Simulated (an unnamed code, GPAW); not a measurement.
# Polarisability and absorbance of two-dimensional VSeS (model structure)

A sheet has no bulk dielectric constant, so the results for VSeS (model structure) are given per area. The structure is a model built here, which may or may not match a known phase. The cell is first relaxed with the unnamed code.

Program: GPAW 26.7.0. Level of theory: DFT, revPBE, plane-wave PAW (GPAW data sets), scalar-relativistic, RPA, optical limit. Results are calculated unless marked as measured.

### Step 1. The starting structure

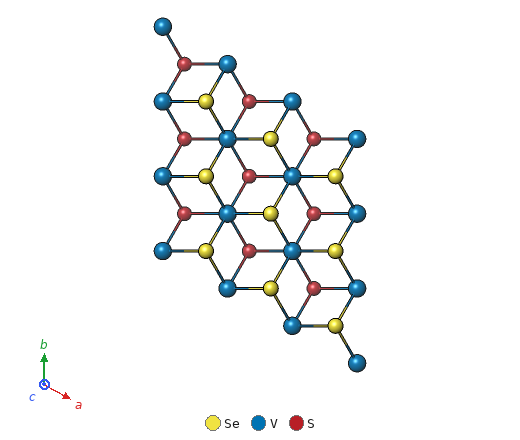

The cell as given, from above (selenium yellow, vanadium blue, sulfur red). 3×3×1 cells are drawn. Some periodic images of atoms are drawn too.

The cell holds 3 atoms: 1 Se, 1 V and 1 S. Cell: a = 3.300 Å, b = 3.300 Å, c = 29.972 Å, α = 90.0°, β = 90.0°, γ = 120.0°. All Ta replaced by V in a single layer of TaSeS. Vacuum lies along c. The height across the vacuum is the one that the program set for its solve, not the one typed.

### Step 2. Relaxation

The structure was built or cut out here, so it is relaxed before any spectrum is computed.

This step: DFT, revPBE, plane-wave PAW, default files, scalar-relativistic, relaxation (unnamed code).

Input file input.yaml:

```yaml
crystal:
  lattice:
    - [3.3003406427, 0.0, 0.0]
    - [-1.6501703213, 2.8581788377, 0.0]
    - [0.0, 0.0, 19.21013172]
  atoms:
    - { symbol: Se, position: [0.6666666667, 0.3333333333, 0.58031673] }
    - { symbol: V, position: [0.0, 0.0, 0.49490946], spin: 2.0 }
    - { symbol: S, position: [0.3333333333, 0.6666666667, 0.41968327] }
  periodic: [true, true, false]
magnetization:
  spin_polarized: true
kpoints:
  mp_grid: { grid: [8, 8, 1] }
scf:
  occupations: { method: fermi_dirac, width: 0.05 }
hamiltonian:
  xc: revpbe
output:
  forces: true
  stress: true
relax:
  f_tol: 0.02
  max_steps: 50
  cell: {}
```

Command:

```
dft run input.yaml --threads 1 --pin off --max-ram 4096MiB --backend cpu --events-out ev --progress --plain --runs-dir out
```

Numbers of over 12 decimals in the logs are rounded to 6 here.

The log of the run:

```text
Warning: crystal.periodic: the lattice vector that does not repeat stood 0.000° off the slab's normal, 19.210 Å along it as the deck builds it. The run solves the slab on a vector along the normal, 29.972 Å long, with every atom where it was (on the deck's vector they left 16.12 Å outside them, and the widest stretch free of ions among them is 1.64 Å). A fractional position that the run reports is one of the run's ce [...]
crystal.periodic: the lattice vector that does not repeat stood 0.000° off the slab's normal, 19.210 Å along it as the deck builds it. The run solves the slab on a vector along the normal, 29.972 Å long, with every atom where it was (on the deck's vector they left 16.12 Å outside them, and the widest stretch free of ions among them is 1.64 Å). A fractional position that the run reports is one of the run's cell, which [...]
Engine: dft, aarch64-unknown-linux-gnu
Pseudopotentials: kind: paw
Pseudopotential: Se, paw, valence charge 16, recommended cutoff 420 eV (normal), Se.paw
Pseudopotential: V, paw, valence charge 13, recommended cutoff 420 eV (normal), V.paw
Pseudopotential: S, paw, valence charge 6, recommended cutoff 420 eV (normal), S.paw
Functional definition: revPBE
  parameter kappa = 1.245
  parameter beta = 0.066725
  exchange = pbe_x(kappa = kappa, mu = beta*pi^2/3)
  correlation = pbe_c(beta = beta)
Crystal: 3 atoms, lattice volume = 282.721 Å³
Basis set: ecut = 420 eV, 5609 PW (Γ), exchange–correlation on 48×48×432 points (8 copies of the dense FFT grid, shifted against one another)
Bands: 23, of which v1, the nominal top of the filled ones, is band 18 counted from 1 (17 counted from 0)
Symmetry: 6 space group operations
Space group: P3m1 (ITA 156), of the structure as read, at distance tolerance 6.6e-5 Å
Magnetic group: BNS 156.49 (UNI 1279), of the structure as read, at distance tolerance 6.6e-5 Å
k-points: 10 of 64 (time reversal used)
Non-local potential: Se, projectors of the file, l = 0: 2, l = 1: 2, l = 2: 3, l = 3: 1
Non-local potential: V, projectors of the file, l = 0: 3, l = 1: 2, l = 2: 3, l = 3: 1
Non-local potential: S, projectors of the file, l = 0: 2, l = 1: 2, l = 2: 2
PAW form: soft (Blöchl's): semilocal exchange-correlation on the pseudo side does not see the compensation charge
PAW frozen core: Se, regenerated for the run's functional, and the local potential with it (the file was generated under x = pbe(κ = 0.804, μ = 0.219515), c = pbe(β = 0.066725))
PAW frozen core: V, regenerated for the run's functional, and the local potential with it (the file was generated under x = pbe(κ = 0.804, μ = 0.219515), c = pbe(β = 0.066725))
PAW frozen core: S, regenerated for the run's functional, and the local potential with it (the file was generated under x = pbe(κ = 0.804, μ = 0.219515), c = pbe(β = 0.066725))
PAW one-centre angular grid: Se, 590 points (default); XC on 64 Gauss nodes
PAW one-centre angular grid: V, 590 points (default); XC on 64 Gauss nodes
PAW one-centre angular grid: S, 110 points (default); XC on 64 Gauss nodes
Initial density: superposition of atomic densities (neutral atoms: chi_scale 0, normalization atom)
Starting moments: Σ|m| = 2 μB on 1 of 3 sites
Initial wavefunctions: pseudopotential atomic-orbital guess
Functional: x = revpbe(κ = 1.245, μ = 0.219515), c = pbe(β = 0.066725)
SCF iter   1: F=—  HF=-9296.279841 eV  |F-HF|=—  |Δ(HF+E_count)|=         —  Δρ=1.98e-2 (↑1.98e-2 ↓1.04e-2)  dr2=2.17e0  dr2_m=2.94e-1  M=1.062 μB ∫|m|=1.742 μB  β_m=0.30  ethr=3.10e-3  ⟨swp⟩=15.7  Hψ=3658  notcnv=0
Mixer restart at iter 1: flushing history
preconditioner: auto → Resta (q_TF=auto, 1.926 Å⁻¹)  ε∞=2.2  [insulator: Δε(μ)=0.264 eV  Ē_g=8.437 eV  σ=0.050 eV  W_gap=0.80  n_scr=18 (ndim 8)  ℏωp=9.1 eV  f_vac=0.764  D(μ)=0.70/eV (n_scr^D=6)  ε∞_Penn≈2.2  vacuum switching on, ρ_ref=5.2e-3 e/Å³]
spin=Collinear: Resta preconditioning applied to the charge; magnetization (m = ρ↑ − ρ↓) channel mixes plain (no charge-response kernel on spin).
SCF iter   2: F=—  HF=-9295.590818 eV  |F-HF|=—  |Δ(HF+E_count)|=   6.89e-1  Δρ=8.18e-3 (↑8.07e-3 ↓8.18e-3)  dr2=5.86e-1  dr2_m=1.09e-1  M=1.064 μB ∫|m|=1.784 μB  β_m=0.36  ethr=3.10e-3  ⟨swp⟩=3.4  Hψ=1030  notcnv=0  defer=9
SCF iter   3: F=—  HF=-9295.631911 eV  |F-HF|=—  |Δ(HF+E_count)|=   4.11e-2  Δρ=6.45e-3 (↑4.92e-3 ↓6.45e-3)  dr2=3.29e-1  dr2_m=5.59e-2  M=1.047 μB ∫|m|=1.752 μB  β_m=0.47  ethr=1.67e-3  ⟨swp⟩=3.4  Hψ=774  notcnv=0  defer=9
SCF iter   4: F=—  HF=-9295.810558 eV  |F-HF|=—  |Δ(HF+E_count)|=   1.79e-1  Δρ=4.57e-3 (↑4.57e-3 ↓3.43e-3)  dr2=3.07e-1  dr2_m=3.09e-2  M=0.998 μB ∫|m|=1.659 μB  β_m=0.44  ethr=9.39e-4  ⟨swp⟩=3.6  Hψ=938  notcnv=0  defer=9
SCF iter   5: F=—  HF=-9295.821282 eV  |F-HF|=—  |Δ(HF+E_count)|=   1.07e-2  Δρ=2.70e-3 (↑2.22e-3 ↓2.70e-3)  dr2=7.03e-3  dr2_m=1.47e-2  M=0.943 μB ∫|m|=1.581 μB  β_m=0.66  ethr=8.77e-4  ⟨swp⟩=2.5  Hψ=730  notcnv=0  defer=7
SCF iter   6: F=—  HF=-9295.870988 eV  |F-HF|=—  |Δ(HF+E_count)|=         —  Δρ=5.11e-3 (↑5.11e-3 ↓3.13e-3)  dr2=2.19e-2  dr2_m=4.35e-2  M=0.767 μB ∫|m|=1.180 μB  β_m=0.66  ethr=2.01e-5  ⟨swp⟩=3.5  Hψ=1153  notcnv=0  defer=7
SCF iter   7: F=—  HF=-9295.859031 eV  |F-HF|=—  |Δ(HF+E_count)|=   1.20e-2  Δρ=2.26e-3 (↑2.26e-3 ↓9.76e-4)  dr2=4.21e-2  dr2_m=3.09e-3  M=0.730 μB ∫|m|=1.069 μB  β_m=0.75  ethr=2.01e-5  ⟨swp⟩=2.5  Hψ=825  notcnv=0  defer=7
SCF iter   8: F=—  HF=-9295.871467 eV  |F-HF|=—  |Δ(HF+E_count)|=   1.24e-2  Δρ=9.65e-4 (↑9.65e-4 ↓9.30e-4)  dr2=1.08e-4  dr2_m=2.30e-3  M=0.715 μB ∫|m|=1.026 μB  β_m=0.88  ethr=2.01e-5  ⟨swp⟩=2.8  Hψ=976  notcnv=0  defer=7
SCF iter   9: F=—  HF=-9295.871482 eV  |F-HF|=—  |Δ(HF+E_count)|=   1.52e-5  Δρ=5.31e-5 (↑4.79e-5 ↓5.31e-5)  dr2=1.47e-5  dr2_m=4.19e-6  M=0.688 μB ∫|m|=0.960 μB  β_m=0.94  ethr=3.09e-7  ⟨swp⟩=3.9  Hψ=1163  notcnv=0  defer=5
SCF iter  10: F=—  HF=-9295.871491 eV  |F-HF|=—  |Δ(HF+E_count)|=   8.30e-6  Δρ=7.74e-5 (↑2.70e-5 ↓7.74e-5)  dr2=1.21e-5  dr2_m=6.27e-6  M=0.689 μB ∫|m|=0.961 μB  β_m=0.90  ethr=4.19e-8  ⟨swp⟩=3.0  Hψ=971  notcnv=0  defer=5
SCF iter  11: F=—  HF=-9295.871491 eV  |F-HF|=—  |Δ(HF+E_count)|=   4.02e-7  Δρ=2.13e-5 (↑1.34e-5 ↓2.13e-5)  dr2=4.93e-7  dr2_m=7.49e-7  M=0.687 μB ∫|m|=0.958 μB  β_m=0.85  ethr=3.45e-8  ⟨swp⟩=3.2  Hψ=968  notcnv=0  defer=5
SCF iter  12: F=—  HF=-9295.871491 eV  |F-HF|=—  |Δ(HF+E_count)|=   7.22e-8  Δρ=5.67e-6 (↑4.72e-6 ↓5.67e-6)  dr2=4.06e-8  dr2_m=6.73e-8  M=0.687 μB ∫|m|=0.957 μB  β_m=0.87  ethr=1.41e-9  ⟨swp⟩=3.6  Hψ=1041  notcnv=0  defer=5
[...]
SCF iter   2: F=—  HF=-9295.884916 eV  |F-HF|=—  |Δ(HF+E_count)|=   1.83e-4  Δρ=1.22e-4 (↑1.18e-4 ↓1.22e-4)  dr2=2.00e-5  dr2_m=3.31e-5  M=0.739 μB ∫|m|=1.018 μB  β_m=0.57  ethr=3.71e-7  ⟨swp⟩=3.2  Hψ=992  notcnv=0
SCF iter   3: F=—  HF=-9295.884942 eV  |F-HF|=—  |Δ(HF+E_count)|=   2.59e-5  Δρ=5.35e-5 (↑5.35e-5 ↓4.75e-5)  dr2=2.85e-6  dr2_m=6.00e-6  M=0.738 μB ∫|m|=1.017 μB  β_m=0.61  ethr=5.71e-8  ⟨swp⟩=3.9  Hψ=1012  notcnv=0
SCF iter   4: F=—  HF=-9295.884947 eV  |F-HF|=—  |Δ(HF+E_count)|=   4.90e-6  Δρ=1.76e-5 (↑1.64e-5 ↓1.76e-5)  dr2=2.06e-7  dr2_m=7.16e-7  M=0.738 μB ∫|m|=1.016 μB  β_m=0.78  ethr=8.16e-9  ⟨swp⟩=3.6  Hψ=1051  notcnv=0
SCF iter   5: F=—  HF=-9295.884947 eV  |F-HF|=—  |Δ(HF+E_count)|=   6.69e-7  Δρ=8.74e-6 (↑8.74e-6 ↓6.49e-6)  dr2=2.09e-7  dr2_m=1.31e-7  M=0.738 μB ∫|m|=1.015 μB  β_m=0.81  ethr=5.88e-10  ⟨swp⟩=3.0  Hψ=989  notcnv=0
SCF iter   6: F=-9295.884947 eV  HF=-9295.884947 eV  |F-HF|=1.97e-8  |Δ(HF+E_count)|=   2.76e-8  Δρ=1.50e-6 (↑1.50e-6 ↓1.20e-6)  dr2=3.69e-8  dr2_m=2.24e-9  M=0.738 μB ∫|m|=1.015 μB  ethr=5.88e-10  ⟨swp⟩=3.8  Hψ=2010  notcnv=0
SCF 3 converged in 6 iterations: F = -9295.884947 eV  dr2 = 3.69e-8
relax step   3: F+E_penalty+E_count = -9295.88494724 eV  Δ(F+E_penalty+E_count) = -1.476e-3 eV  max|allowed force component| = 6.218e-2 eV/Å  Δτ_max = 0.0078 Å  P = +0.037 N/m  Ω = 284.103 Å³  energy of the carried Pulay correction = -4.784e-5 eV  fix = [c, alpha, beta]  reactions: c +0.000 N/m  (6 SCF iters, dr2 threshold 3.00e-7 eV, accepted)
[...]
relax step   4: F+E_penalty+E_count = -9295.88509383 eV  Δ(F+E_penalty+E_count) = -1.466e-4 eV  max|allowed force component| = 5.274e-3 eV/Å  Δτ_max = 0.0026 Å  P = +0.035 N/m  Ω = 284.028 Å³  energy of the carried Pulay correction = -4.528e-5 eV  fix = [c, alpha, beta]  reactions: c +0.000 N/m  (6 SCF iters, dr2 threshold 2.42e-7 eV, accepted)
Initial wavefunctions: pseudopotential atomic-orbital guess (no wavefunctions were taken with the density)
iter 1 solved again at ethr=3.72e-7 eV; its pass at ethr=3.10e-3 eV (dr2=1.30e-4 eV) is discarded
SCF iter   1: F=—  HF=-9295.881551 eV  |F-HF|=—  |Δ(HF+E_count)|=         —  Δρ=5.05e-5 (↑5.05e-5 ↓4.99e-5)  dr2=1.45e-6  dr2_m=3.62e-9  M=0.741 μB ∫|m|=1.019 μB  β_m=0.65  ethr=3.72e-7  ⟨swp⟩=5.0  Hψ=5019  notcnv=0
preconditioner: auto → LDOS  [metal: Δε(μ)=0.067 eV  Ē_g=7.708 eV  σ=0.050 eV  W_gap=0.30  n_scr=14 (ndim 8)  ℏωp=9.1 eV  f_vac=0.773  D(μ)=1.07/eV (n_scr^D=6)]
spin=Collinear: LDOS preconditioning applied to the charge; magnetization (m = ρ↑ − ρ↓) channel mixes plain (no charge-response kernel on spin).
SCF iter   2: F=—  HF=-9295.884300 eV  |F-HF|=—  |Δ(HF+E_count)|=   2.75e-3  Δρ=1.78e-5 (↑1.78e-5 ↓1.76e-5)  dr2=1.29e-6  dr2_m=1.03e-9  M=0.741 μB ∫|m|=1.019 μB  β_m=0.41  ethr=4.14e-9  ⟨swp⟩=4.4  Hψ=1220  notcnv=0
SCF iter   3: F=—  HF=-9295.884334 eV  |F-HF|=—  |Δ(HF+E_count)|=   3.38e-5  Δρ=1.72e-5 (↑1.72e-5 ↓1.70e-5)  dr2=1.76e-7  dr2_m=1.10e-9  M=0.741 μB ∫|m|=1.019 μB  β_m=0.70  ethr=3.69e-9  ⟨swp⟩=2.0  Hψ=545  notcnv=0
SCF iter   4: F=—  HF=-9295.885067 eV  |F-HF|=—  |Δ(HF+E_count)|=   7.33e-4  Δρ=3.13e-6 (↑3.13e-6 ↓3.10e-6)  dr2=1.46e-8  dr2_m=4.19e-10  M=0.741 μB ∫|m|=1.019 μB  β_m=0.70  ethr=5.02e-10  ⟨swp⟩=4.0  Hψ=965  notcnv=0
SCF iter   5: F=—  HF=-9295.885127 eV  |F-HF|=—  |Δ(HF+E_count)|=   6.04e-5  Δρ=4.98e-7 (↑4.98e-7 ↓4.51e-7)  dr2=8.61e-9  dr2_m=2.30e-10  M=0.741 μB ∫|m|=1.019 μB  β_m=0.71  ethr=4.17e-11  ⟨swp⟩=3.9  Hψ=952  notcnv=0
SCF iter   6: F=—  HF=-9295.885129 eV  |F-HF|=—  |Δ(HF+E_count)|=   1.41e-6  Δρ=2.30e-7 (↑2.30e-7 ↓1.75e-7)  dr2=1.80e-9  dr2_m=6.50e-11  M=0.741 μB ∫|m|=1.019 μB  β_m=0.71  ethr=2.46e-11  ⟨swp⟩=2.2  Hψ=582  notcnv=0
SCF iter   7: F=—  HF=-9295.885129 eV  |F-HF|=—  |Δ(HF+E_count)|=   2.96e-7  Δρ=8.99e-8 (↑7.09e-8 ↓8.99e-8)  dr2=1.09e-10  dr2_m=1.41e-11  M=0.741 μB ∫|m|=1.019 μB  β_m=0.82  ethr=5.15e-12  ⟨swp⟩=3.0  Hψ=693  notcnv=0
SCF iter   8: F=—  HF=-9295.885141 eV  |F-HF|=—  |Δ(HF+E_count)|=   1.21e-5  Δρ=1.16e-7 (↑1.16e-7 ↓8.46e-8)  dr2=9.59e-10  dr2_m=2.57e-12  M=0.741 μB ∫|m|=1.019 μB  β_m=0.82  ethr=1.00e-12  ⟨swp⟩=6.2  Hψ=1440  notcnv=0
SCF iter   9: F=—  HF=-9295.885141 eV  |F-HF|=—  |Δ(HF+E_count)|=   1.22e-9  Δρ=9.52e-8 (↑9.52e-8 ↓7.13e-8)  dr2=6.80e-10  dr2_m=1.70e-12  M=0.741 μB ∫|m|=1.019 μB  β_m=0.91  ethr=1.00e-12  ⟨swp⟩=1.6  Hψ=514  notcnv=0
SCF iter  10: F=—  HF=-9295.885141 eV  |F-HF|=—  |Δ(HF+E_count)|=   3.08e-9  Δρ=3.17e-8 (↑3.17e-8 ↓2.66e-8)  dr2=4.60e-11  dr2_m=2.35e-13  M=0.741 μB ∫|m|=1.019 μB  β_m=0.80  ethr=1.00e-12  ⟨swp⟩=2.8  Hψ=695  notcnv=0
SCF iter  11: F=-9295.885141 eV  HF=-9295.885141 eV  |F-HF|=2.55e-9  |Δ(HF+E_count)|=   1.72e-9  Δρ=1.14e-8 (↑1.14e-8 ↓6.20e-9)  dr2=2.12e-12  dr2_m=4.81e-14  M=0.741 μB ∫|m|=1.019 μB  ethr=1.00e-12  ⟨swp⟩=7.1  Hψ=2433  notcnv=0
SCF 5 converged in 11 iterations: F = -9295.885141 eV  dr2 = 2.12e-12
relax step   5: F+E_penalty+E_count = -9295.88514104 eV  Δ(F+E_penalty+E_count) = -4.721e-5 eV  max|allowed force component| = 5.238e-3 eV/Å  Δτ_max = 0.0000 Å  P = +0.035 N/m  Ω = 284.028 Å³  fix = [c, alpha, beta]  reactions: c +0.000 N/m  stress off target by 3.50e-2 N/m on what of the cell is left free  SCF on the basis re-selected at this cell (its energy is not comparable with the rows above)  (11 SCF iters)
basis re-selected at this cell: Δ(F+E_penalty+E_count) = -4.721e-5 eV, ΔP = +0.000 N/m vs the last step (what re-selecting the basis moved, of the pressure what is left beyond the Pulay correction that the steps carried, after the strain that the cell walked since its last selection, with what the two solves' SCF thresholds leave and, on support functions, any second-order correction that the steps lacked; it is no m [...]
SCF converged after 11 iterations
Magnetization: 0.7406 μB (17.8703 up, 17.1297 down)
Absolute magnetization: 1.0154 μB (∫|ρ↑−ρ↓|, with the PAW one-centre terms)
Spin contamination: 0.0346 ħ² per cell (⟨S²⟩ above its minimum at these occupations)
Per-site moments (μB) at R_I (Å): [(-0.066195, 1.038746), (0.701486, 0.974250), (-0.023038, 0.974250)]
Free energy (F): -9295.885141 eV
Harris-Foulkes:  -9295.885141 eV  (|F-HF|=2.55e-9)
Internal energy: -9295.876467 eV  (E = F + TS)
E sigma→0 (E₀):  -9295.880804 eV
Entropy (-TS):   -0.008675 eV (-2.892 meV/atom)
Fermi energy:    -5.110950 eV
--- Per-component energies (eV) ---
  E_band       = -1108.573618
  E_kinetic    = 559.424067
  E_local      = -74632.596349  (includes V_loc(G=0)·N_el)
  E_nonlocal   = -615.712053
  E_hartree    = 36955.650200
  E_xc         = -331.788780
  E_vxc        = -350.249464  (∫ρ·V_xc dr)
  E_paw        = -3632.988217  (= ΣΔE_a)
  E_vpaw       = 19.260169  (= ΣTr[D̂ρ^β])
  E_aug_tail   = -0.000306  (compensation charges beyond the density's cutoff)
  E_ewald      = 32402.397249
  E_core_change = -0.262277  (= ΣΔE_core)
  E_smearing   = -0.008675  (= −TS)
  E_closure    = -0.000000  (closes the sum)
  Σ components = -9295.885141   (vs F -9295.885141, Δ=0.00e0)
--- Forces (eV/Å), atoms counted from 1 ---
  atom   1  Se    -0.00000000    -0.00000000     0.00523770
  atom   2  V     -0.00000000     0.00000000    -0.00412369
  atom   3  S      0.00000000    -0.00000000    -0.00111423
  max |Σ_I F_I| component: 2.18e-7 eV/Å
--- 2D stress c σ (N/m, compression-positive) ---
        0.035005       0.000000       0.000000
        0.000000       0.035005       0.000000
        0.000000       0.000000       0.000000
  P = ½ c Tr σ = 0.0350 N/m
--- Relaxed structure (4 steps of the walk, 4 accepted, 1 SCFs on fresh bases) ---
  F+E_penalty+E_count = -9295.88514104 eV   max|allowed force component| = 5.238e-3 eV/Å   (the final SCF, on the basis selected at the relaxed cell)
  cell:  # Å, volume = 284.0284 Å³
    - [3.307964, -2.893424706935086e-11, 0]
    - [-1.653982, 2.864781, 0]
    - [0, 0, 29.971580]
  atoms:
    - { symbol: Se, position: [0.666667, 0.333333, 0.371345] }
    - { symbol: V, position: [0, 0, 0.316585] }
    - { symbol: S, position: [0.333333, 0.666667, 0.270225] }
```

Wall time 86 s (1 thread of Arm Neoverse V1, shared host); peak memory 0.54 GiB.

With the open boundary the program solves in a cell lengthened to 30.0 Å along the normal; volumes below are of that cell.

The steps of the relaxation:

```csv
step,energy less that of the first step (eV),largest force component (eV/Å),volume (Å³)
1,0.0000,0.5175,282.72
2,-0.0120,0.1993,284.97
3,-0.0135,0.0622,284.10
4,-0.0136,0.0053,284.03
5*,-0.0137,0.0052,284.03
```

Relaxation steps marked * repeat the geometry before them on a plane-wave basis chosen anew for their cell, so energy and pressure can jump there.

Forces are held to the 6 operations that the run works with; a distortion that breaks them can't arise in this run.

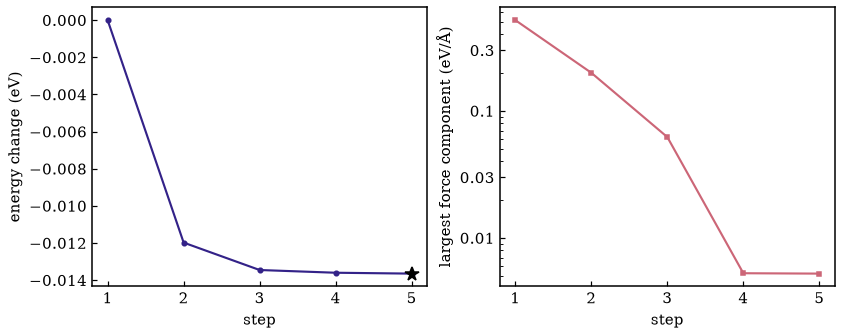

Energy and largest force along the relaxation. Stars mark steps on a basis chosen anew.

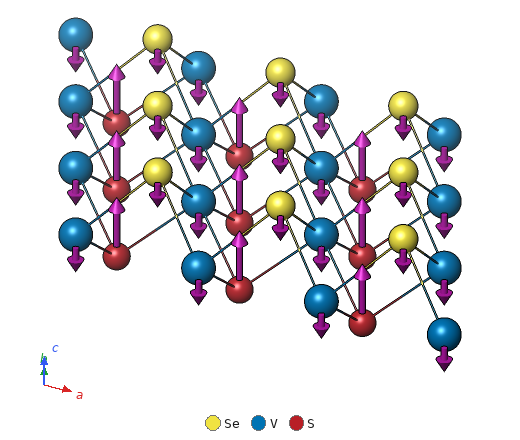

Displacements in the relaxation, exaggerated, measured against the changing cell; the longest in the cell stands for 0.04 Å. 3×3×1 cells are drawn. Some periodic images of atoms are drawn too.

```csv
cell as run,before,after,change
a (Å),3.300,3.308,+0.2 %
b (Å),3.300,3.308,+0.2 %
```

The atoms that moved most (Å, along periodic axes as changes of fractional coordinates times the final cell, across vacuum about the mean position):

```csv
atom,dx,dy,dz,length
S3,0.000,0.000,0.037,0.037
V2,0.000,0.000,-0.019,0.019
Se1,0.000,0.000,-0.018,0.018
```

The relaxed structure:

```
Se V S
1.0
     3.30796    0.00000    0.00000
    -1.65398    2.86478    0.00000
     0.00000    0.00000   29.97158
Se V S
1 1 1
Direct
  0.66667 0.33333 0.37134
  0.00000 0.00000 0.31658
  0.33333 0.66667 0.27023
```

The relaxation ends with a largest force component of 0.0052 eV/Å.

[end of part 1 of 2]

[Machine, clock and banner lines and Python warnings are left out of the logs.]

[Logs are printed without paths, hosts, clocks, repeated set-up lines and the standing remarks that a program may print on its own settings, such as how far it seeks lower states.]

[Hosts, paths, dates, database ids (printed as entryN), source tags and the programs' standing remarks are cut or masked in the printed files.]
